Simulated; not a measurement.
# Band structure of ScHO₂ by PBEsol and r²SCAN

ScHO₂, trigonal, space group R3̄m (No. 166), a = 3.178 Å and c = 13.405 Å. The same cell and path were run with PBEsol and r²SCAN. Each set has its zero at its own valence-band top.

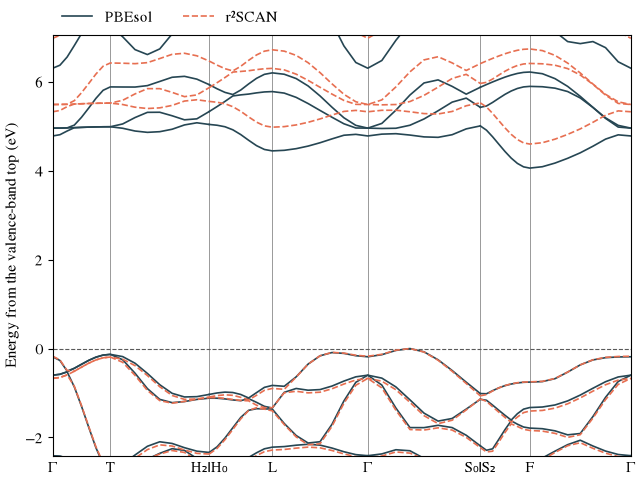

```
functional  gap on the path (eV)  smallest vertical gap (eV)                                      valence top  conduction bottom
    PBEsol                  4.06                        4.77  between Γ and S₀ (about 37 % of the way from Γ)                  F
    r²SCAN                  4.60                        5.31  between Γ and S₀ (about 37 % of the way from Γ)                  F
```

r²SCAN gives the widest gap on this path, 4.60 eV, and PBEsol the narrowest, 4.06 eV: 0.54 eV apart. Both band edges stay at the same points. The run says nothing on whether this crystal structure is the stable one.

Values given without a source come from calculations.

Wall times of the underlying runs (ScHO2, 4 atoms, k-mesh 9×9×9), all on 2 threads of Arm Neoverse V1, shared host:

| run | level | cutoff | dense mesh | wall time |
| --- | --- | --- | --- | --- |
| cell relaxation | PBEsol+D3(BJ) | 420 eV | – | 4 s |
| SCF, dense-mesh levels and bands, from a saved state | PBEsol+D3(BJ) | 420 eV | 15×15×15 | 6.8 s |
| SCF | r2SCAN+D3(BJ) | 500 eV | – | 4.4 s |
| SCF, dense-mesh levels and bands, from a saved state | r2SCAN+D3(BJ) | 500 eV | 15×15×15 | 12 s |
